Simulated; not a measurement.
# AlH₆NOSi: one molecule under many settings, part 2 of 2

Gaussian basis; the settings change from run to run.

### 7 B3LYP/aug-pcseg-2

This run has atoms shaken by 0.15 Å.

File in.yaml:

```yaml
crystal:
  periodic: [false, false, false]
  atoms:
    - {symbol: O, position_ang: [-1.747045, 0.643665, -1.334949]}
    - {symbol: Al, position_ang: [-0.150246, 1.172808, -0.969325]}
    - {symbol: N, position_ang: [0.528510, 0.267661, 0.336675]}
    - {symbol: Si, position_ang: [0.657717, -1.078004, 1.095732]}
    - {symbol: H, position_ang: [-2.259932, 0.779651, -1.927449]}
    - {symbol: H, position_ang: [0.021010, 2.632238, -1.281428]}
    - {symbol: H, position_ang: [1.354246, 0.886507, 0.673050]}
    - {symbol: H, position_ang: [-0.818845, -1.916343, 0.508532]}
    - {symbol: H, position_ang: [0.906216, -1.159875, 2.475747]}
    - {symbol: H, position_ang: [1.633875, -2.134971, 0.554895]}
basis:
  gaussian: {orbitals: aug-pcseg-2}
hamiltonian: {xc: {name: B3LYP}}
```

Started as:

```
> dft run in.yaml --threads 2 --pin off --events-out ev --progress --plain --max-ram 4352MiB
```

Standard output, cut to the lines that bear on the results:

```text
Functional definition: B3LYP
  name "B3LYP"
  cite "Stephens, Devlin, Chabalowski & Frisch, J. Phys. Chem. 98, 11623 (1994) doi:10.1021/j100096a001"
  cite "Becke, Phys. Rev. A 38, 3098 (1988) doi:10.1103/PhysRevA.38.3098"
  cite "Lee, Yang & Parr, Phys. Rev. B 37, 785 (1988) doi:10.1103/PhysRevB.37.785"
  cite "Vosko, Wilk & Nusair, Can. J. Phys. 58, 1200 (1980) doi:10.1139/p80-159"
[...]
1431 factors; their error is unknown
[...]
mean field -18113.26327945 eV, -665.6501479091 hartree, gradient 2.4e-5 eV, S^2 0.000000; 0 other end points of the search recorded, 0 dependent functions left out
reference -18113.26363743 eV, -665.6501610645 hartree; 24, 24 occupied and 306, 306 virtual orbitals, 1431 factors
Total energy: -18113.26363743 eV, -665.6501610645 hartree
```

Wall time 7.5 s (2 threads of Intel Xeon at 2.60GHz, shared host); peak memory 0.78 GiB.

### 8 r2SCAN0/def2-SVP

Options: charge +1, multiplicity 2, D3(BJ) dispersion, relativity set to scalar.

File in.yaml:

```yaml
crystal:
  periodic: [false, false, false]
  atoms:
    - {symbol: O, position_ang: [-1.705947, 0.417941, -1.382324]}
    - {symbol: Al, position_ang: [-0.314997, 1.216356, -0.839652]}
    - {symbol: N, position_ang: [0.721090, 0.345336, 0.309231]}
    - {symbol: Si, position_ang: [0.564083, -1.229889, 1.000201]}
    - {symbol: H, position_ang: [-2.327096, 0.797429, -2.000090]}
    - {symbol: H, position_ang: [0.070967, 2.671408, -1.314860]}
    - {symbol: H, position_ang: [1.542916, 0.852334, 0.612943]}
    - {symbol: H, position_ang: [-0.676333, -1.843309, 0.467156]}
    - {symbol: H, position_ang: [0.483344, -1.176914, 2.487912]}
    - {symbol: H, position_ang: [1.725173, -2.101792, 0.662283]}
basis:
  gaussian: {orbitals: def2-SVP}
total_charge: 1
magnetization: {spin_polarized: true, initial_magnetization: 1}
hamiltonian: {xc: {name: r2SCAN0}, dispersion: d3bj, pseudopotentials: {relativity: scalar}}
output: {forces: true}
```

The command is unchanged.

Standard output, cut to the lines that bear on the results:

```text
Warning: the engine holds no damping parameters fitted to this dispersion correction and functional, so the run takes those fitted to r2scan0 beside the three-body term, which d3bj leaves out (hamiltonian.dispersion, under Limitations)
Functional definition: r2SCAN0
  name "r2SCAN0"
  cite "Bursch, Neugebauer, Ehlert & Grimme, J. Chem. Phys. 156, 134105 (2022) doi:10.1063/5.0086040"
  cite "Furness, Kaplan, Ning, Perdew & Sun, J. Phys. Chem. Lett. 11, 8208 (2020) doi:10.1021/acs.jpclett.0c02405"
  cite "Furness, Kaplan, Ning, Perdew & Sun, J. Phys. Chem. Lett. 11, 9248 (2020) doi:10.1021/acs.jpclett.0c03077"
  parent r2scan
[...]
905 factors; integrals over basis functions are off by at most 1.1e-3 eV
[...]
mean field -18118.78384866 eV, -665.8530250853 hartree, gradient 4.3e-5 eV, S^2 0.763645; 2 other end points of the search recorded, 0 dependent functions left out
[...]
reference -18118.78386034 eV, -665.8530255147 hartree; 24, 23 occupied and 70, 71 virtual orbitals, 905 factors
Total energy: -18118.84712565 eV, -665.8553504721 hartree
Relativity: scalar
Atom 0 at    -1.705947     0.417941    -1.382324 Å, force     0.894513    -0.086028     0.651916 eV/Å
Atom 1 at    -0.314997     1.216356    -0.839652 Å, force    -2.245289     2.058897    -2.574335 eV/Å
Atom 2 at     0.721090     0.345336     0.309231 Å, force     1.287756    -0.451436     1.106572 eV/Å
Atom 3 at     0.564083    -1.229889     1.000201 Å, force    -1.110150    -2.555024     0.543259 eV/Å
Atom 4 at    -2.327096     0.797429    -2.000090 Å, force    -0.256969    -0.027964    -0.160410 eV/Å
Atom 5 at     0.070967     2.671408    -1.314860 Å, force     0.168619    -0.391844     0.313047 eV/Å
Atom 6 at     1.542916     0.852334     0.612943 Å, force     0.580145     0.370384     0.208311 eV/Å
Atom 7 at    -0.676333    -1.843309     0.467156 Å, force     0.138639     0.274386    -0.045638 eV/Å
Atom 8 at     0.483344    -1.176914     2.487912 Å, force     0.211995     0.448501     0.065669 eV/Å
Atom 9 at     1.725173    -2.101792     0.662283 Å, force     0.330741     0.360127    -0.108393 eV/Å
Dipole moment:     0.540875     0.138449     0.297466 e Å
```

Run time: 5.5 s. Hardware: 2 threads of Intel Xeon at 2.60GHz, shared host.

Largest force 3.988 eV/Å, ⟨S²⟩ 0.764.

### 9 revPBE0/6-31G*

This run has multiplicity 3, a grid of angular degree 47, the search for lower states set to off.

in.yaml, as its differences from that of step 8:

```diff
@@ -14,6 +14,6 @@
 basis:
-  gaussian: {orbitals: def2-SVP}
-total_charge: 1
-magnetization: {spin_polarized: true, initial_magnetization: 1}
-hamiltonian: {xc: {name: r2SCAN0}, dispersion: d3bj, pseudopotentials: {relativity: scalar}}
+  gaussian: {orbitals: "6-31G*", final_grid: {core_spheres: 20, valence_spheres: 16, degree: 47}}
+magnetization: {spin_polarized: true, initial_magnetization: 2}
+hamiltonian: {xc: {name: revPBE0}}
+scf: {lower_state_search: off}
 output: {forces: true}
```

Same command.

Standard output, cut to the lines that bear on the results:

```text
Functional definition: revPBE0
  name "revPBE0"
  cite "Zhang & Yang, Phys. Rev. Lett. 80, 890 (1998) doi:10.1103/PhysRevLett.80.890"
  cite "Adamo & Barone, J. Chem. Phys. 110, 6158 (1999) doi:10.1063/1.478522"
  cite "Perdew, Burke & Ernzerhof, Phys. Rev. Lett. 77, 3865 (1996) doi:10.1103/PhysRevLett.77.3865"
[...]
783 factors; integrals over basis functions are off by at most 9.2e-4 eV
[...]
mean field -18100.25174939 eV, -665.1719829988 hartree, gradient 1.9e-6 eV, S^2 2.005231; 0 other end points of the search recorded, 0 dependent functions left out
[...]
reference -18100.25179890 eV, -665.1719848183 hartree; 25, 23 occupied and 55, 57 virtual orbitals, 783 factors
Total energy: -18100.25179890 eV, -665.1719848183 hartree
Atom 0 at    -1.705947     0.417941    -1.382324 Å, force    -0.557808    -0.455046     0.400349 eV/Å
Atom 1 at    -0.314997     1.216356    -0.839652 Å, force    -0.848538     1.320148    -3.273234 eV/Å
Atom 2 at     0.721090     0.345336     0.309231 Å, force     0.985265    -0.018161     1.492871 eV/Å
Atom 3 at     0.564083    -1.229889     1.000201 Å, force    -0.665117    -3.073852     1.016731 eV/Å
Atom 4 at    -2.327096     0.797429    -2.000090 Å, force    -0.363639     0.268480    -0.301276 eV/Å
Atom 5 at     0.070967     2.671408    -1.314860 Å, force    -0.244612     0.628257     0.220310 eV/Å
Atom 6 at     1.542916     0.852334     0.612943 Å, force     1.382223     0.720815     0.488188 eV/Å
Atom 7 at    -0.676333    -1.843309     0.467156 Å, force     0.045397     0.135516    -0.018687 eV/Å
Atom 8 at     0.483344    -1.176914     2.487912 Å, force     0.084090     0.249832     0.053601 eV/Å
Atom 9 at     1.725173    -2.101792     0.662283 Å, force     0.182740     0.224011    -0.078852 eV/Å
Dipole moment:    -0.005047     0.200950     0.271070 e Å
Checks for a lower state left out: stability, starts, cluster_reference, orbital_swaps, neighbouring_geometries, increment
```

Run time: 6 s. Hardware: 2 threads of Intel Xeon at 2.60GHz, shared host.

Largest force 3.630 eV/Å, dipole 1.62 D, ⟨S²⟩ 2.005.

### 10 wB97M-V/def2-TZVPD

Set apart from the defaults: coordinates scaled by 0.96.

File in.yaml:

```yaml
crystal:
  periodic: [false, false, false]
  atoms:
    - {symbol: O, position_ang: [-1.637709, 0.401223, -1.327031]}
    - {symbol: Al, position_ang: [-0.302397, 1.167702, -0.806066]}
    - {symbol: N, position_ang: [0.692246, 0.331522, 0.296862]}
    - {symbol: Si, position_ang: [0.541520, -1.180694, 0.960193]}
    - {symbol: H, position_ang: [-2.234012, 0.765532, -1.920086]}
    - {symbol: H, position_ang: [0.068128, 2.564551, -1.262266]}
    - {symbol: H, position_ang: [1.481199, 0.818240, 0.588425]}
    - {symbol: H, position_ang: [-0.649279, -1.769576, 0.448470]}
    - {symbol: H, position_ang: [0.464010, -1.129837, 2.388396]}
    - {symbol: H, position_ang: [1.656166, -2.017720, 0.635791]}
basis:
  gaussian: {orbitals: def2-TZVPD}
hamiltonian: {xc: {name: wB97M-V}}
```

The command is unchanged.

Standard output, cut to the lines that bear on the results:

```text
Functional definition: wB97M-V
  name "wB97M-V"
  cite "Mardirossian & Head-Gordon, J. Chem. Phys. 144, 214110 (2016) doi:10.1063/1.4952647"
  cite "Becke, J. Chem. Phys. 107, 8554 (1997) doi:10.1063/1.475007"
  cite "Vydrov & Van Voorhis, J. Chem. Phys. 133, 244103 (2010) doi:10.1063/1.3521275"
  # Of w^i u^j: cxij and so on, Table III.
[...]
  gx(w, u) = 1 - cx + cx01*u + cx10*w
  gss(w, u) = css00 + css04*u^4 + css10*w + css20*w^2 + css43*w^4*u^3
  gos(w, u) = cos00 + cos10*w + (cos20 + cos21*u)*w^2 + (cos60 + cos61*u)*w^6
[...]
      + integral(e_c_pw_mod_opposite_spin*gos(b97_w_opposite, b97_u_opposite)) + vv10(b, c)
1226 factors; their error is unknown
455 factors; integrals over basis functions are off by at most 9.5e-6 eV
[...]
mean field -18111.54940973 eV, -665.5871643586 hartree, gradient 8.2e-5 eV, S^2 0.000000; 0 other end points of the search recorded, 0 dependent functions left out
reference -18111.54948410 eV, -665.5871670914 hartree; 24, 24 occupied and 193, 193 virtual orbitals, 1226 factors
Total energy: -18111.54948410 eV, -665.5871670914 hartree
```

It took 10 s on 2 threads of Intel Xeon at 2.60GHz, shared host; peak memory 0.62 GiB.

### 11 All runs side by side

```
               level  charge  multiplicity               geometry  functions  energy (eV)     time
B2GP-PLYP/def2-mTZVP       0             1                 shaken        105   -18096.424    4.9 s
  PBEsol/aug-pcseg-2      -1             2                 shaken        330   -18089.586  2.9 min
r2SCAN50/aug-cc-pVDZ       0             1                relaxed        154   -18107.824    4.7 s
  B3LYP5/aug-cc-pVTZ       0             1  relaxed, point charge        330   -18110.947     12 s
    SPW92/def2-TZVPP       0             1                 shaken        230   -18021.353    1.5 s
   B3LYP/aug-pcseg-2       0             1                 shaken        330   -18113.264    7.5 s
    r2SCAN0/def2-SVP       1             2                relaxed         94   -18118.847    5.5 s
      revPBE0/6-31G*       0             3                relaxed         80   -18100.252      6 s
  wB97M-V/def2-TZVPD       0             1                 scaled        217   -18111.549     10 s
```

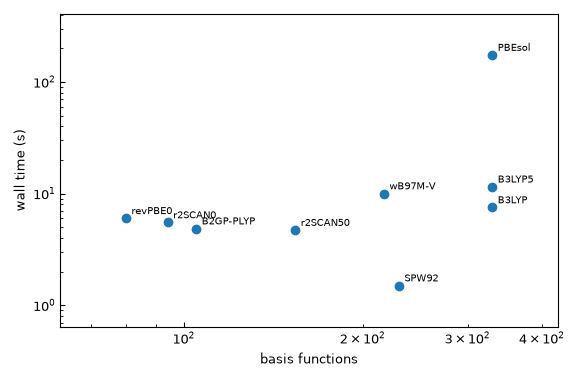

Wall time against the number of basis functions (shared host).

### 12 Summary of results

The summary covers parts 1 to 2.

| quantity | value |
| --- | --- |
| runs | 9 |
| quickest | SPW92/def2-TZVPP, 1.5 s |
| slowest | PBEsol/aug-pcseg-2, 2.9 min |

What this shows: The runs differ in state or geometry as well as level, so their energies can't be set against each other. Run time spans a factor of 116, from SPW92/def2-TZVPP to PBEsol/aug-pcseg-2. The jobs differ in tasks and options as well as level. At the PBE0-D4/def2-TZVP geometry and in the same state, runs without warnings or point charges leave forces up to 0.78 eV/Å (r2SCAN50/aug-cc-pVDZ), against 10.2 eV/Å where the atoms were moved.
